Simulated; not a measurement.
# C2H4BFO2: a short trajectory

What does C2H4BFO2 do in its first 25 fs with a Langevin thermostat, with the temperature set to 300 K?

Method: revPBE/def2-SVP with D3(BJ) with three-body dispersion; program: unnamed code, Gaussian basis.

## 1. The relaxed structure

The structure was relaxed beforehand with PBE0-D4 in a triple-zeta def2 set.

SMILES `CC(=O)OBF`, 10 atoms, charge 0, spin multiplicity 1.

Atoms are counted from 1 here; the program's logs count them from 0.

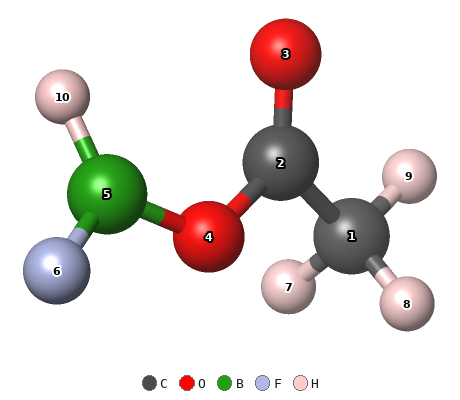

The structure; carbon dark grey, oxygen red, boron green, fluorine light blue, hydrogen pink; atoms are numbered from 1 in the order of the file.

## 2. Dynamics

in.yaml reads:

```yaml
crystal:
  periodic: [false, false, false]
  atoms:
    - {symbol: C, position_ang: [0.172400, -1.639501, -0.091612]}
    - {symbol: C, position_ang: [0.548012, -0.209412, 0.106157]}
    - {symbol: O, position_ang: [1.653395, 0.234974, 0.136546]}
    - {symbol: O, position_ang: [-0.567289, 0.568849, 0.293714]}
    - {symbol: B, position_ang: [-0.570567, 1.913076, 0.048646]}
    - {symbol: F, position_ang: [-1.646122, 2.562636, 0.445447]}
    - {symbol: H, position_ang: [-0.475152, -1.732948, -0.966025]}
    - {symbol: H, position_ang: [-0.402062, -1.986073, 0.770018]}
    - {symbol: H, position_ang: [1.067046, -2.243614, -0.216861]}
    - {symbol: H, position_ang: [0.303339, 2.480914, -0.523128]}
basis:
  gaussian: {orbitals: def2-SVP}
hamiltonian: {xc: {name: revPBE}, dispersion: d3bjatm}
md: {timestep: 0.5 fs, n_steps: 50, ensemble: nvt_langevin, temperature: 300, initial_velocities: maxwell_boltzmann, friction: 0.01, seed: 526}
```

Launch:

```
dft run in.yaml --threads 4 --pin off --events-out ev --progress --plain --max-ram 10444MiB
```

Log:

```text
Functional definition: revPBE
  name "revPBE"
  cite "Zhang & Yang, Phys. Rev. Lett. 80, 890 (1998) doi:10.1103/PhysRevLett.80.890"
  cite "Perdew, Burke & Ernzerhof, Phys. Rev. Lett. 77, 3865 (1996) doi:10.1103/PhysRevLett.77.3865"
  parameter kappa = 1.245
  parameter beta = 0.06672455060314922
  exchange = pbe_x(kappa = kappa, mu = beta*pi^2/3)
  correlation = pbe_c(beta = beta)
1136 factors; their error is unknown
mean field evaluation 1: about -9610.8351 eV, gradient 6.6e1 eV
mean field evaluation 2: about -9597.0148 eV, gradient 1.1e2 eV
mean field evaluation 4: about -9619.0428 eV, gradient 8.2e0 eV
mean field evaluation 8: about -9619.1737 eV, gradient 3.2e-1 eV
mean field evaluation 16: about -9619.1252 eV, gradient 1.0e-3 eV
mean field -9619.12519844 eV, -353.4963309654 hartree, gradient 2.4e-5 eV, S^2 0.000000; 0 other end points of the search recorded, 0 dependent functions left out
the calculation of the forces begins
reference -9619.12523955 eV, -353.4963324760 hartree; 23, 23 occupied and 81, 81 virtual orbitals, 1136 factors
md step     0: t =     0.00 fs  T =   270.0 K  F+E_penalty+E_count = -9619.56014228 eV  E_kin = 0.349002 eV  (30 SCF iters)
these checks for a lower state are left out or cut short: starts, cluster_reference, orbital_swaps, neighbouring_geometries, increment
1136 factors; their error is unknown
mean field -9619.12518528 eV, -353.4963304817 hartree, gradient 1.3e-5 eV, S^2 0.000000; 0 other end points of the search recorded, 0 dependent functions left out
the calculation of the forces begins
reference -9619.12522646 eV, -353.4963319952 hartree; 23, 23 occupied and 81, 81 virtual orbitals, 1136 factors
md step     1: t =     0.50 fs  T =   249.6 K  F+E_penalty+E_count = -9619.55941060 eV  E_kin = 0.322619 eV  (33 SCF iters)
these checks for a lower state are left out or cut short: starts, cluster_reference, orbital_swaps, neighbouring_geometries, increment
1136 factors; their error is unknown
mean field evaluation 32: about -9619.1177 eV, gradient 9.3e-4 eV
mean field -9619.11771769 eV, -353.4960560529 hartree, gradient 1.3e-5 eV, S^2 0.000000; 0 other end points of the search recorded, 0 dependent functions left out
the calculation of the forces begins
reference -9619.11775896 eV, -353.4960575696 hartree; 23, 23 occupied and 81, 81 virtual orbitals, 1136 factors
md step     2: t =     1.00 fs  T =   239.1 K  F+E_penalty+E_count = -9619.55119038 eV  E_kin = 0.309083 eV  (33 SCF iters)
[... from here on, the SCF cycles and remarks between the steps are left out ...]
md step     3: t =     1.50 fs  T =   221.0 K  F+E_penalty+E_count = -9619.53748567 eV  E_kin = 0.285662 eV  (33 SCF iters)
md step     4: t =     2.00 fs  T =   220.0 K  F+E_penalty+E_count = -9619.52185364 eV  E_kin = 0.284417 eV  (33 SCF iters)
md step     5: t =     2.50 fs  T =   207.5 K  F+E_penalty+E_count = -9619.50526911 eV  E_kin = 0.268236 eV  (33 SCF iters)
md step     6: t =     3.00 fs  T =   190.1 K  F+E_penalty+E_count = -9619.48913593 eV  E_kin = 0.245733 eV  (33 SCF iters)
md step     7: t =     3.50 fs  T =   174.3 K  F+E_penalty+E_count = -9619.47588050 eV  E_kin = 0.225336 eV  (33 SCF iters)
md step     8: t =     4.00 fs  T =   160.3 K  F+E_penalty+E_count = -9619.46514285 eV  E_kin = 0.207202 eV  (33 SCF iters)
md step     9: t =     4.50 fs  T =   137.9 K  F+E_penalty+E_count = -9619.45702247 eV  E_kin = 0.178260 eV  (34 SCF iters)
md step    10: t =     5.00 fs  T =   140.8 K  F+E_penalty+E_count = -9619.45216121 eV  E_kin = 0.181999 eV  (34 SCF iters)
md step    11: t =     5.50 fs  T =   147.4 K  F+E_penalty+E_count = -9619.45152659 eV  E_kin = 0.190486 eV  (34 SCF iters)
md step    12: t =     6.00 fs  T =   144.7 K  F+E_penalty+E_count = -9619.45368347 eV  E_kin = 0.187015 eV  (34 SCF iters)
md step    13: t =     6.50 fs  T =   134.1 K  F+E_penalty+E_count = -9619.45664287 eV  E_kin = 0.173301 eV  (34 SCF iters)
md step    14: t =     7.00 fs  T =   156.1 K  F+E_penalty+E_count = -9619.46014936 eV  E_kin = 0.201732 eV  (34 SCF iters)
md step    15: t =     7.50 fs  T =   154.4 K  F+E_penalty+E_count = -9619.46360231 eV  E_kin = 0.199520 eV  (34 SCF iters)
md step    16: t =     8.00 fs  T =   156.6 K  F+E_penalty+E_count = -9619.46586659 eV  E_kin = 0.202467 eV  (33 SCF iters)
md step    17: t =     8.50 fs  T =   159.9 K  F+E_penalty+E_count = -9619.46504878 eV  E_kin = 0.206708 eV  (33 SCF iters)
md step    18: t =     9.00 fs  T =   152.1 K  F+E_penalty+E_count = -9619.46051754 eV  E_kin = 0.196604 eV  (31 SCF iters)
md step    19: t =     9.50 fs  T =   158.9 K  F+E_penalty+E_count = -9619.45572136 eV  E_kin = 0.205433 eV  (34 SCF iters)
md step    20: t =    10.00 fs  T =   153.4 K  F+E_penalty+E_count = -9619.45534597 eV  E_kin = 0.198273 eV  (34 SCF iters)
md step    21: t =    10.50 fs  T =   156.5 K  F+E_penalty+E_count = -9619.45955353 eV  E_kin = 0.202348 eV  (34 SCF iters)
md step    22: t =    11.00 fs  T =   164.6 K  F+E_penalty+E_count = -9619.46836798 eV  E_kin = 0.212740 eV  (33 SCF iters)
md step    23: t =    11.50 fs  T =   166.8 K  F+E_penalty+E_count = -9619.48032701 eV  E_kin = 0.215572 eV  (33 SCF iters)
md step    24: t =    12.00 fs  T =   176.6 K  F+E_penalty+E_count = -9619.49221026 eV  E_kin = 0.228283 eV  (34 SCF iters)
md step    25: t =    12.50 fs  T =   189.5 K  F+E_penalty+E_count = -9619.50049703 eV  E_kin = 0.244946 eV  (34 SCF iters)
md step    26: t =    13.00 fs  T =   186.8 K  F+E_penalty+E_count = -9619.50166856 eV  E_kin = 0.241445 eV  (34 SCF iters)
md step    27: t =    13.50 fs  T =   177.7 K  F+E_penalty+E_count = -9619.49455039 eV  E_kin = 0.229650 eV  (34 SCF iters)
md step    28: t =    14.00 fs  T =   172.1 K  F+E_penalty+E_count = -9619.47961668 eV  E_kin = 0.222418 eV  (34 SCF iters)
md step    29: t =    14.50 fs  T =   159.7 K  F+E_penalty+E_count = -9619.45845033 eV  E_kin = 0.206411 eV  (34 SCF iters)
md step    30: t =    15.00 fs  T =   146.4 K  F+E_penalty+E_count = -9619.43409887 eV  E_kin = 0.189236 eV  (34 SCF iters)
md step    31: t =    15.50 fs  T =   139.3 K  F+E_penalty+E_count = -9619.40853327 eV  E_kin = 0.180012 eV  (34 SCF iters)
md step    32: t =    16.00 fs  T =   133.5 K  F+E_penalty+E_count = -9619.38464779 eV  E_kin = 0.172550 eV  (34 SCF iters)
md step    33: t =    16.50 fs  T =   114.7 K  F+E_penalty+E_count = -9619.36633150 eV  E_kin = 0.148272 eV  (34 SCF iters)
md step    34: t =    17.00 fs  T =   116.8 K  F+E_penalty+E_count = -9619.35490255 eV  E_kin = 0.150918 eV  (33 SCF iters)
md step    35: t =    17.50 fs  T =   122.4 K  F+E_penalty+E_count = -9619.34990652 eV  E_kin = 0.158197 eV  (34 SCF iters)
md step    36: t =    18.00 fs  T =   121.9 K  F+E_penalty+E_count = -9619.35071796 eV  E_kin = 0.157622 eV  (33 SCF iters)
md step    37: t =    18.50 fs  T =   127.5 K  F+E_penalty+E_count = -9619.35571726 eV  E_kin = 0.164860 eV  (31 SCF iters)
md step    38: t =    19.00 fs  T =   137.9 K  F+E_penalty+E_count = -9619.36166567 eV  E_kin = 0.178249 eV  (33 SCF iters)
md step    39: t =    19.50 fs  T =   132.0 K  F+E_penalty+E_count = -9619.36676801 eV  E_kin = 0.170559 eV  (33 SCF iters)
md step    40: t =    20.00 fs  T =   121.2 K  F+E_penalty+E_count = -9619.37011747 eV  E_kin = 0.156608 eV  (34 SCF iters)
md step    41: t =    20.50 fs  T =   119.8 K  F+E_penalty+E_count = -9619.37065357 eV  E_kin = 0.154909 eV  (33 SCF iters)
md step    42: t =    21.00 fs  T =   120.8 K  F+E_penalty+E_count = -9619.36865343 eV  E_kin = 0.156162 eV  (33 SCF iters)
md step    43: t =    21.50 fs  T =   120.1 K  F+E_penalty+E_count = -9619.36566665 eV  E_kin = 0.155251 eV  (34 SCF iters)
md step    44: t =    22.00 fs  T =   121.4 K  F+E_penalty+E_count = -9619.36381058 eV  E_kin = 0.156926 eV  (33 SCF iters)
md step    45: t =    22.50 fs  T =   138.5 K  F+E_penalty+E_count = -9619.36530354 eV  E_kin = 0.179071 eV  (33 SCF iters)
md step    46: t =    23.00 fs  T =   149.3 K  F+E_penalty+E_count = -9619.37380646 eV  E_kin = 0.193004 eV  (33 SCF iters)
md step    47: t =    23.50 fs  T =   170.2 K  F+E_penalty+E_count = -9619.39085992 eV  E_kin = 0.219938 eV  (33 SCF iters)
md step    48: t =    24.00 fs  T =   186.3 K  F+E_penalty+E_count = -9619.41261527 eV  E_kin = 0.240770 eV  (33 SCF iters)
md step    49: t =    24.50 fs  T =   218.1 K  F+E_penalty+E_count = -9619.43391126 eV  E_kin = 0.281882 eV  (33 SCF iters)
these checks for a lower state are left out or cut short: starts, cluster_reference, orbital_swaps, neighbouring_geometries, increment
1136 factors; their error is unknown
mean field -9619.02541755 eV, -353.4926640852 hartree, gradient 1.9e-5 eV, S^2 0.000000; 0 other end points of the search recorded, 0 dependent functions left out
the calculation of the forces begins
reference -9619.02545937 eV, -353.4926656221 hartree; 23, 23 occupied and 81, 81 virtual orbitals, 1136 factors
1136 factors; their error is unknown
mean field evaluation 416: about -9619.0254 eV, gradient 2.0e-5 eV
mean field -9619.02541755 eV, -353.4926640852 hartree, gradient 2.0e-5 eV, S^2 0.000000; 1 other end points of the search recorded, 0 dependent functions left out
the calculation of the forces begins
reference -9619.02545937 eV, -353.4926656221 hartree; 23, 23 occupied and 81, 81 virtual orbitals, 1136 factors
md step    50: t =    25.00 fs  T =   228.4 K  F+E_penalty+E_count = -9619.44970043 eV  E_kin = 0.295234 eV  (31 SCF iters)
Total energy: -9619.44974226 eV, -353.5082577307 hartree
Atom 0 at     0.269737    -1.734246    -0.131340 Å, force    -0.782322     0.466244     0.336530 eV/Å
Atom 1 at     0.507865    -0.238236     0.130099 Å, force     1.356335    -0.157321    -0.179723 eV/Å
Atom 2 at     1.645921     0.197131     0.170324 Å, force    -0.680268     0.251345     0.172299 eV/Å
Atom 3 at    -0.627833     0.583736     0.270925 Å, force     0.394359    -0.120067    -0.120030 eV/Å
Atom 4 at    -0.548863     1.982931     0.076437 Å, force    -0.740712    -1.317423     0.416077 eV/Å
Atom 5 at    -1.652036     2.645425     0.453529 Å, force     0.495079    -0.037035    -0.190552 eV/Å
Atom 6 at    -0.287765    -1.796654    -1.083569 Å, force    -0.196121    -0.254892    -0.062186 eV/Å
Atom 7 at    -0.334833    -2.211453     0.672696 Å, force    -0.171774     0.208134    -0.175682 eV/Å
Atom 8 at     1.209249    -2.316218    -0.208846 Å, force     0.082096     0.497344    -0.034682 eV/Å
Atom 9 at     0.409037     2.470884    -0.429618 Å, force     0.243327     0.463671    -0.162050 eV/Å
Dipole moment:    -0.138234    -0.350065    -0.127023 e Å
```

Wall time 39 s (4 threads of Arm Neoverse V2, shared host).

## 3. The trajectory

One row in 4; energies are counted from the first frame:

```csv
time (fs),T (K),potential (meV),C1–C2 (Å)
0.0,270,0.0,1.492
2.0,220,38.3,1.481
4.0,160,95.0,1.470
6.0,145,106.5,1.467
8.0,157,94.3,1.478
10.0,153,104.8,1.498
12.0,177,67.9,1.520
14.0,172,80.5,1.541
16.0,133,175.5,1.561
18.0,122,209.4,1.575
20.0,121,190.0,1.579
22.0,121,196.3,1.570
24.0,186,147.5,1.550
```

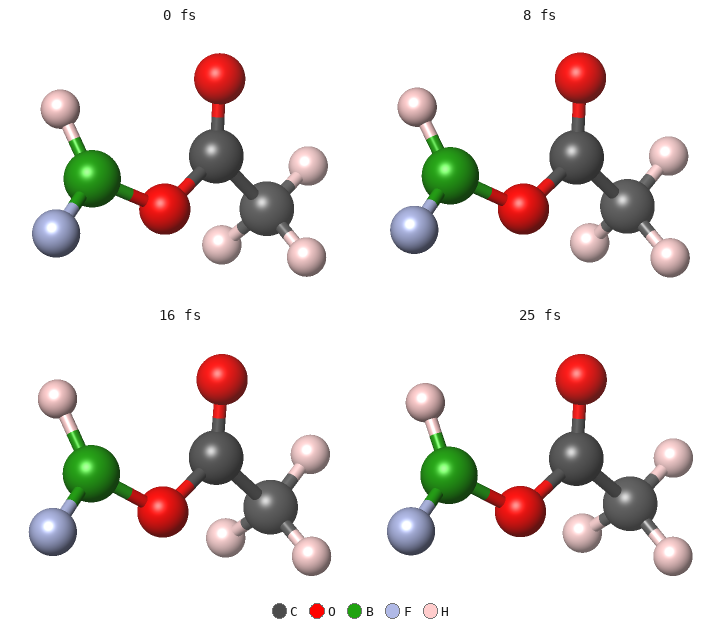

Four frames; sticks are those of the first frame.

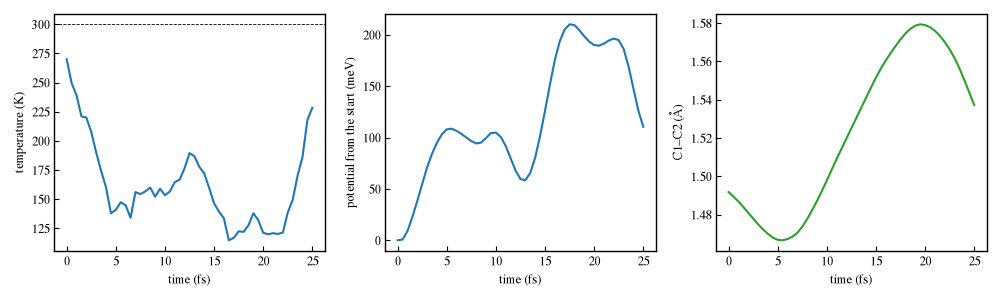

Temperature (the set value dashed), potential energy and the bond that swings most.

Positions (Å) and forces (eV/Å) at 25.0 fs:

```xyz
10

C     0.270   -1.734   -0.131   -0.782    0.466    0.337
C     0.508   -0.238    0.130    1.356   -0.157   -0.180
O     1.646    0.197    0.170   -0.680    0.251    0.172
O    -0.628    0.584    0.271    0.394   -0.120   -0.120
B    -0.549    1.983    0.076   -0.741   -1.317    0.416
F    -1.652    2.645    0.454    0.495   -0.037   -0.191
H    -0.288   -1.797   -1.084   -0.196   -0.255   -0.062
H    -0.335   -2.211    0.673   -0.172    0.208   -0.176
H     1.209   -2.316   -0.209    0.082    0.497   -0.035
H     0.409    2.471   -0.430    0.243    0.464   -0.162
```

## 4. Results

| quantity | value |
| --- | --- |
| length | 50 steps of 0.5 fs |
| temperature, first and last frame | 270, 228 K |
| temperature, second half | mean 149 K, from 115 to 228 K |
| swing of the potential | 210 meV |
| range of C1–C2 | 1.467 to 1.579 Å |

What this shows: From 270 K at the start the temperature swings between 115 and 270 K: with 10 atoms it has no steady value yet; starting near a minimum, about half of the kinetic energy flows into the potential. C1–C2 swings most, by 0.11 Å; no bond breaks. A run of 25 fs gives no averages.
